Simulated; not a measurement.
Run report: CuI, field-gradient calculation

CuI (Cmcm, 4 atoms in the cell), computed with DFT, LDA, PAW with the program's default frozen-core files, scalar-relativistic, no spin polarisation.

The structure derives from a Materials Project entry. It belongs to a series of runs on one base structure; here: zz strain of +3 %, PAW files. Figures and captions count atoms from 1; the log counts them from 0 in places.

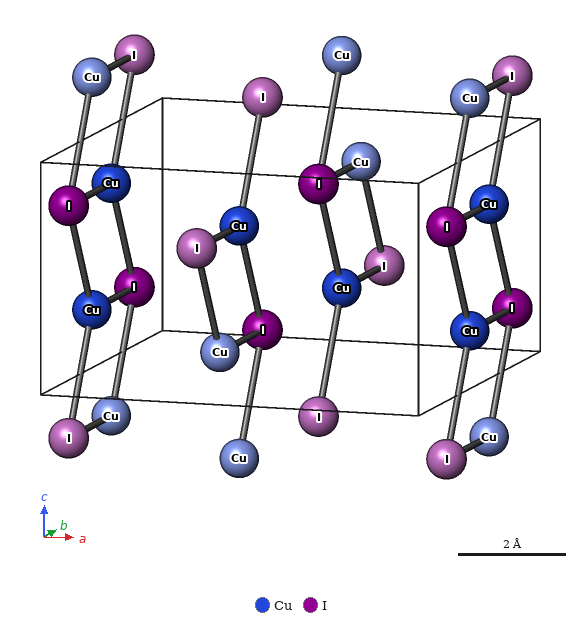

Figure 1. The structure (ball-and-stick view of the cell 2 times as large as that of the calculation, set on its symmetry axes, seen slightly off an axis; neighbours outside the cell are drawn fainter).

### Results in brief

```tsv
quantity	value
outcome	converged
space group (tolerance 0.01 Å)	Cmcm (63)
electrons treated	72
free energy	−27822.9930 eV
Fermi energy	6.930 eV
gap on the k-point mesh	0.88 eV
pressure	−4.42 GPa
field gradient V_zz (10²¹ V/m²)	Cu 3.65, Cu 3.65, I −43.19, I −43.19
largest force (length of the vector)	0.584 eV/Å
hardware	1 thread of Arm Neoverse V2, 24 GiB of memory available, shared host
wall time	15 s
peak memory	0.5 GiB
```

### Remarks

Warnings of the run: the field gradients leave out spin–orbit coupling.

### Input
```yaml
crystal:
  lattice:
    - [3.73316759, -3.71108637, 0.0]
    - [3.73316759, 3.71108637, 0.0]
    - [0.0, 0.0, 4.4362076001]
  atoms:
    - { symbol: Cu, position: [0.42043883, 0.57956117, 0.75] }
    - { symbol: Cu, position: [0.57956117, 0.42043883, 0.25] }
    - { symbol: I, position: [0.77004268, 0.22995732, 0.75] }
    - { symbol: I, position: [0.22995732, 0.77004268, 0.25] }
kpoints:
  mp_grid: { grid: [5, 5, 6] }
scf:
  occupations: { method: fermi_dirac, width: 0.02 }
hamiltonian:
  xc: lda
  pseudopotentials: { kind: paw }
output:
  forces: true
  stress: true
  eigenvalues: true
  efg: { contact_densities: true }
  write_density: true
  write_potential: true
  elf: true
  volumetric_format: npy
```

Launched with:
```bash
dft run input.yaml --threads 1 --pin off --max-ram 6144MiB --backend cpu --events-out ev --progress --plain --runs-dir out
```

### What the program printed
```
I: output.efg is read without spin–orbit coupling, which moves field gradients at and beside such atoms by some per cent and up to a factor of two; PAW files take it under magnetization.noncollinear and magnetization.spin_orbit
Engine: dft, aarch64-unknown-linux-gnu
Pseudopotentials: kind: paw
Pseudopotential: Cu, paw, valence charge 19, recommended cutoff 420 eV (normal), Cu.paw
Pseudopotential: I, paw, valence charge 17, recommended cutoff 420 eV (normal), I.paw
Functional definition: SPW92
  exchange = slater_x
  correlation = pw_c
Crystal: 4 atoms, lattice volume = 122.919 Å³
Basis set: ecut = 420 eV, 2427 PW (Γ)
Bands: 44, of which v1, the nominal top of the filled ones, is band 36 counted from 1 (35 counted from 0)
Symmetry: 8 space group operations
Space group: Cmcm (ITA 63), of the structure as read, at distance tolerance 5.0e-5 Å
k-points: 36 of 150
Non-local potential: Cu, projectors of the file, l = 0: 3, l = 1: 2, l = 2: 3, l = 3: 1
Non-local potential: I, projectors of the file, l = 0: 2, l = 1: 2, l = 2: 2, l = 3: 2
PAW form: soft (Blöchl's): semilocal exchange-correlation on the pseudo side does not see the compensation charge
PAW frozen core: Cu, regenerated for the run's functional, and the local potential with it (the file was generated under x = pbe(κ = 0.804, μ = 0.2195149727645171), c = pbe(β = 0.06672455060314922))
PAW frozen core: I, regenerated for the run's functional, and the local potential with it (the file was generated under x = pbe(κ = 0.804, μ = 0.2195149727645171), c = pbe(β = 0.06672455060314922))
PAW one-centre angular grid: Cu, 590 points (default); XC on 64 Gauss nodes
PAW one-centre angular grid: I, 590 points (default); XC on 64 Gauss nodes
Initial density: superposition of atomic densities (neutral atoms: chi_scale 0, normalization atom), corrected by the library's trained network
Initial wavefunctions: pseudopotential atomic-orbital guess
Functional: x = slater, c = lda
SCF iter   1: F=—  HF=-27823.008138 eV  |F-HF|=—  |Δ(HF+E_count)|=         —  Δρ=1.02e-2  dr2=5.97e-2  ethr=1.77e-3  ⟨swp⟩=7.9  Hψ=6988  notcnv=0  defer=3
preconditioner: auto → Resta (q_TF=auto, 2.496 Å⁻¹)  ε∞=6.3  [insulator: Δε(μ)=0.799 eV  Ē_g=8.720 eV  σ=0.020 eV  W_gap=1.00  n_scr=30 (ndim 8)  ℏωp=20.1 eV  f_vac=0.196  D(μ)=0.00/eV (n_scr^D=0)  ε∞_Penn≈6.3]
SCF iter   2: F=—  HF=-27823.005301 eV  |F-HF|=—  |Δ(HF+E_count)|=   2.84e-3  Δρ=6.64e-3  dr2=4.14e-2  ethr=8.29e-5  ⟨swp⟩=2.5  Hψ=3383  notcnv=0  defer=112
SCF iter   3: F=—  HF=-27822.993739 eV  |F-HF|=—  |Δ(HF+E_count)|=   1.16e-2  Δρ=2.45e-3  dr2=4.88e-3  ethr=5.75e-5  ⟨swp⟩=2.1  Hψ=2167  notcnv=0  defer=112
SCF iter   4: F=—  HF=-27822.992960 eV  |F-HF|=—  |Δ(HF+E_count)|=   7.78e-4  Δρ=3.56e-4  dr2=1.84e-4  ethr=6.78e-6  ⟨swp⟩=2.0  Hψ=2190  notcnv=0  defer=112
SCF iter   5: F=—  HF=-27822.992966 eV  |F-HF|=—  |Δ(HF+E_count)|=   5.90e-6  Δρ=1.53e-4  dr2=5.08e-5  ethr=2.56e-7  ⟨swp⟩=2.1  Hψ=1956  notcnv=0  defer=112
SCF iter   6: F=—  HF=-27822.992964 eV  |F-HF|=—  |Δ(HF+E_count)|=   2.52e-6  Δρ=7.65e-5  dr2=5.90e-6  ethr=7.05e-8  ⟨swp⟩=2.0  Hψ=1957  notcnv=0  defer=112
SCF iter   7: F=—  HF=-27822.992964 eV  |F-HF|=—  |Δ(HF+E_count)|=   3.88e-7  Δρ=2.01e-5  dr2=4.90e-7  ethr=8.20e-9  ⟨swp⟩=2.0  Hψ=2109  notcnv=0  defer=112
SCF iter   8: F=-27822.992964 eV  HF=-27822.992964 eV  |F-HF|=9.76e-8  |Δ(HF+E_count)|=   3.35e-9  Δρ=1.01e-5  dr2=9.86e-8  ethr=1.39e-10  ⟨swp⟩=15.1  Hψ=12199  notcnv=0
SCF 1 converged in 8 iterations: F = -27822.992964 eV  dr2 = 9.86e-8
  greatest PAW one-centre occupation: 1.000 electrons in one spin orbital (limit 2), on the Cu atom at site 1 (counted from 0), in its partial waves of l = 0
SCF converged after 8 iterations
Free energy (F): -27822.992964 eV
Harris-Foulkes:  -27822.992964 eV  (|F-HF|=9.76e-8)
Internal energy: -27822.992964 eV  (E = F + TS)
E sigma→0 (E₀):  -27822.992964 eV
Fermi energy:    6.929715 eV
--- Per-component energies (eV) ---
  E_band       = -1845.446600
  E_kinetic    = 979.975303
  E_local      = -16917.284073  (includes V_loc(G=0)·N_el)
  E_nonlocal   = 640.321937
  E_hartree    = 7857.459784
  E_xc         = -427.462287
  E_vxc        = -481.493728  (∫ρ·V_xc dr)
  E_paw        = -12527.263066  (= ΣΔE_a)
  E_vpaw       = -1781.928073  (= ΣTr[D̂ρ^β])
  E_aug_tail   = 0.000614  (compensation charges beyond the density's cutoff)
  E_ewald      = -7431.202927
  E_core_change = 2.461750  (= ΣΔE_core)
  E_smearing   = -0.000000  (= −TS)
  E_closure    = 0.000000  (closes the sum)
  Σ components = -27822.992964   (vs F -27822.992964, Δ=0.00e0)
--- Forces (eV/Å), atoms counted from 1 ---
  atom   1  Cu    -0.00000000    -0.10382151     0.00000000
  atom   2  Cu     0.00000000     0.10382151     0.00000000
  atom   3  I      0.00000000     0.58368918     0.00000000
  atom   4  I     -0.00000000    -0.58368918     0.00000000
  max |Σ_I F_I| component: 6.94e-18 eV/Å
--- Stress (GPa, compression-positive) ---
       -1.404116       0.000000      -0.000000
        0.000000      -4.736074       0.000000
       -0.000000       0.000000      -7.133803
  P = ⅓ Tr σ = -4.4247 GPa (-44.247 kbar)
--- PAW observables at the nuclei: V_zz in 10²¹ V/m², potentials from the cell's mean, atoms counted from 1 ---
  atom   1  Cu V_zz =    +3.650605   η = 0.4174   by run symmetry: allowed
            electrostatic potential = -3753.214133 V   contact ρ = 146765.418906 e/Å³
  atom   2  Cu V_zz =    +3.650605   η = 0.4174   by run symmetry: allowed
            electrostatic potential = -3753.214133 V   contact ρ = 146765.418906 e/Å³
  atom   3  I  V_zz =   -43.186169   η = 0.3926   by run symmetry: allowed
            electrostatic potential = -8886.380537 V   contact ρ = 1597658.342007 e/Å³
  atom   4  I  V_zz =   -43.186169   η = 0.3926   by run symmetry: allowed
            electrostatic potential = -8886.380537 V   contact ρ = 1597658.342007 e/Å³
--- Band table (eV; the first three rows and the last of 36) ---
  k-point 0: bands = ["-104.5024", "-104.4960", "-62.4217", "-62.3967", "-62.3858", "-62.3664", "-62.2609", "-62.2546", "-38.9196", "-38.9194", "-38.9176", "-38.9170", "-38.8284", "-38.8282", "-38.7970", "-38.7967", "-38.7801", "-38.7796", "-7.1612", "-6.4684", "1.2183", "2.5287", "2.7071", "2.8285", "2.8301", "4.0269", "4.0572", "4.3073", "4.4235", "4.4303", "4.7768", "4.8342", "4.8404", "5.1497", "5.7149", "6.4907", "7.3677", "8.3631", "8.6727", "11.2587", "11.5082", "12.9137", "14.6072", "14.7093"]
  k-point 1: bands = ["-104.5019", "-104.4965", "-62.4201", "-62.3984", "-62.3845", "-62.3677", "-62.2605", "-62.2550", "-38.9195", "-38.9194", "-38.9176", "-38.9171", "-38.8284", "-38.8282", "-38.7970", "-38.7967", "-38.7800", "-38.7796", "-7.0810", "-6.4727", "1.3143", "2.4771", "2.4908", "2.5924", "2.8933", "3.8383", "4.1083", "4.1307", "4.3950", "4.4587", "4.6666", "4.7914", "5.1272", "5.1336", "5.5785", "5.8429", "8.1060", "8.5724", "9.4410", "11.4349", "11.8165", "13.1856", "13.1892", "13.5367"]
  k-point 2: bands = ["-104.5008", "-104.4976", "-62.4155", "-62.4030", "-62.3809", "-62.3712", "-62.2594", "-62.2562", "-38.9194", "-38.9193", "-38.9176", "-38.9173", "-38.8284", "-38.8283", "-38.7970", "-38.7968", "-38.7798", "-38.7796", "-6.8794", "-6.5177", "1.4013", "1.7856", "2.3379", "2.6565", "3.0731", "3.7141", "3.8791", "4.2022", "4.4104", "4.5516", "4.7076", "4.7341", "5.0704", "5.0716", "5.1643", "5.1988", "9.1615", "9.2280", "10.2405", "11.8131", "12.4320", "12.6034", "12.7876", "13.0842"]
  k-point 35: bands = ["-104.4992", "-104.4992", "-62.4093", "-62.4093", "-62.3760", "-62.3760", "-62.2578", "-62.2578", "-38.9193", "-38.9193", "-38.9174", "-38.9174", "-38.8283", "-38.8283", "-38.7969", "-38.7969", "-38.7796", "-38.7796", "-6.6087", "-6.6087", "1.2518", "1.2518", "2.5458", "2.5458", "3.1520", "3.1520", "3.9631", "3.9631", "4.5200", "4.5200", "4.6233", "4.6233", "4.8321", "4.8321", "4.9937", "4.9937", "9.8501", "9.8501", "11.0005", "11.0005", "13.4991", "13.4991", "14.8689", "14.8689"]
```

### File rho_z.tsv
```
# z_ang	rho[e/angstrom^3]
# format = dft-planar-average/11
# lattice	3.733167590	-3.711086370	0.000000000
# lattice	3.733167590	3.711086370	0.000000000
# lattice	0.000000000	0.000000000	4.436207600
# sites	4
# site	29	3.733167590	0.590516747	3.327155700
# site	29	3.733167590	-0.590516747	1.109051900
# site	53	3.733167590	-2.004303418	3.327155700
# site	53	3.733167590	2.004303418	1.109051900
0.000000	1.387633e-1
0.147874	1.471075e-1
0.295747	1.746775e-1
0.443621	2.405981e-1
0.591494	4.009262e-1
0.739368	7.120560e-1
0.887242	1.146294e0
1.035115	1.502082e0
1.182989	1.502082e0
1.330862	1.146294e0
1.478736	7.120560e-1
1.626609	4.009262e-1
1.774483	2.405981e-1
1.922357	1.746775e-1
2.070230	1.471075e-1
2.218104	1.387633e-1
2.365977	1.471075e-1
2.513851	1.746775e-1
2.661725	2.405981e-1
2.809598	4.009262e-1
2.957472	7.120560e-1
3.105345	1.146294e0
3.253219	1.502082e0
3.401092	1.502082e0
3.548966	1.146294e0
3.696840	7.120560e-1
3.844713	4.009262e-1
3.992587	2.405981e-1
4.140460	1.746775e-1
4.288334	1.471075e-1
```

### File v_z.tsv
```
# z_ang	v_es[eV]	v_tot[eV]
# format = dft-planar-average/11
# xc	lda
# density_cutoff_ev	1680
# datasets	Cu=:simpson_from_first_knot:soft:shift=-2679975	I=:simpson_from_first_knot:soft:shift=-2678021
# lattice	3.733167590	-3.711086370	0.000000000
# lattice	3.733167590	3.711086370	0.000000000
# lattice	0.000000000	0.000000000	4.436207600
# sites	4
# site	29	3.733167590	0.590516747	3.327155700
# site	29	3.733167590	-0.590516747	1.109051900
# site	53	3.733167590	-2.004303418	3.327155700
# site	53	3.733167590	2.004303418	1.109051900
0.000000	8.513156e0	6.108969e-1
0.147874	8.185647e0	2.140288e-1
0.295747	7.303099e0	-8.701599e-1
0.443621	6.125349e0	-2.359747e0
0.591494	4.992239e0	-3.867952e0
0.739368	4.174396e0	-5.054126e0
0.887242	3.744319e0	-5.774420e0
1.035115	3.592568e0	-6.084706e0
1.182989	3.592568e0	-6.084706e0
1.330862	3.744319e0	-5.774420e0
1.478736	4.174396e0	-5.054126e0
1.626609	4.992239e0	-3.867952e0
1.774483	6.125349e0	-2.359747e0
1.922357	7.303099e0	-8.701599e-1
2.070230	8.185647e0	2.140288e-1
2.218104	8.513156e0	6.108969e-1
2.365977	8.185647e0	2.140288e-1
2.513851	7.303099e0	-8.701599e-1
2.661725	6.125349e0	-2.359747e0
2.809598	4.992239e0	-3.867952e0
2.957472	4.174396e0	-5.054126e0
3.105345	3.744319e0	-5.774420e0
3.253219	3.592568e0	-6.084706e0
3.401092	3.592568e0	-6.084706e0
3.548966	3.744319e0	-5.774420e0
3.696840	4.174396e0	-5.054126e0
3.844713	4.992239e0	-3.867952e0
3.992587	6.125349e0	-2.359747e0
4.140460	7.303099e0	-8.701599e-1
4.288334	8.185647e0	2.140288e-1
```

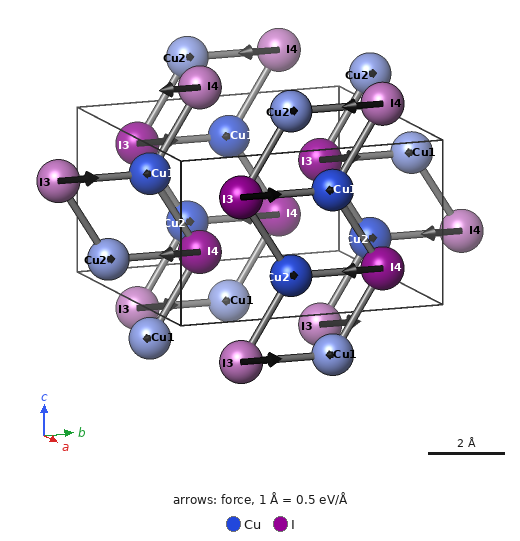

Figure 2. Forces on the atoms as black arrows (ball-and-stick view of the cell 2 times as large as that of the calculation, set on its symmetry axes, seen slightly off an axis; neighbours outside the cell are drawn fainter; atoms are numbered from 1 in the order of the input). The largest act on I3, I4 (0.58 eV/Å). The geometry is not a stationary point of this energy.

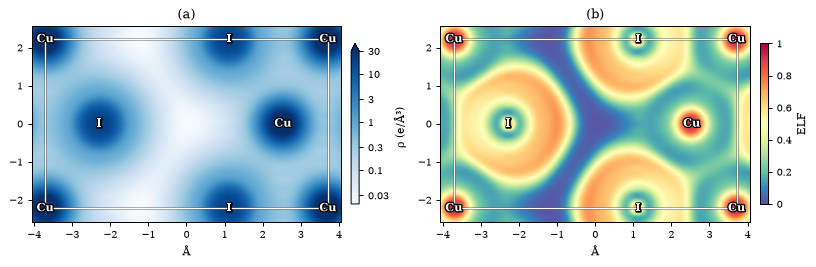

Figure 3. (a) valence charge density (pseudo); (b) electron localisation function on the (100) plane of the conventional cell. The section cuts through Cu and I sites. Cu–I (2.59 Å): the density is about 0.41 e/Å³ at the midpoint; the ELF is about 0.50 at the midpoint. Away from the nuclei the density in this plane falls to 0.02 e/Å³ at its lowest. The strong features right at Cu lie inside the PAW spheres (semicore, d or f shells) and say nothing about bonding. Core electrons are frozen (PAW), so the fields are smoothed inside the atomic spheres.

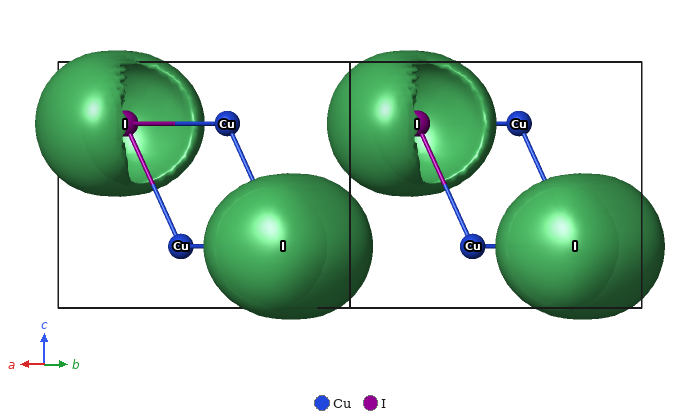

Figure 4. Isosurface of the ELF at 0.65 (green), seen along [110]. Only the valence region is drawn (cores and ρ < 0.01 e/Å³ removed). Sticks mark near contacts. The outline is the cell set on symmetry axes. Along the contacts the grid gives the following. Cu–I (2.59 Å): the ELF is about 0.50 at the midpoint.

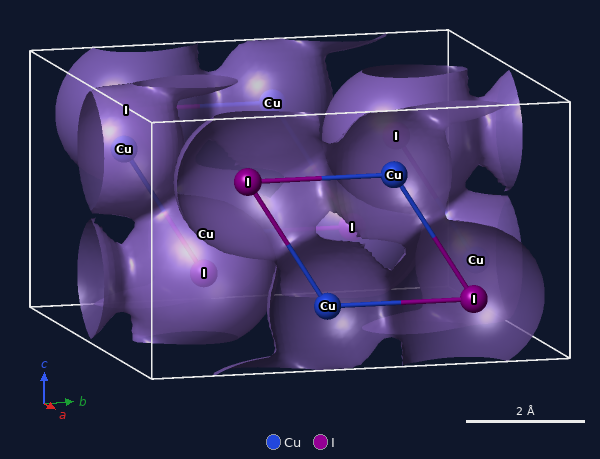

Figure 5. Isosurface of the valence pseudo-density at 0.3 e/Å³ (purple), seen slightly off an axis. Sticks mark near contacts. The outline is the cell set on symmetry axes. At this value the density is joined into chains; it holds about 90 % of the electrons treated as valence (semicore included). On the grid the lowest density along these lines, outside the cores, is 0.37 e/Å³ (Cu–I, 2.59 Å).
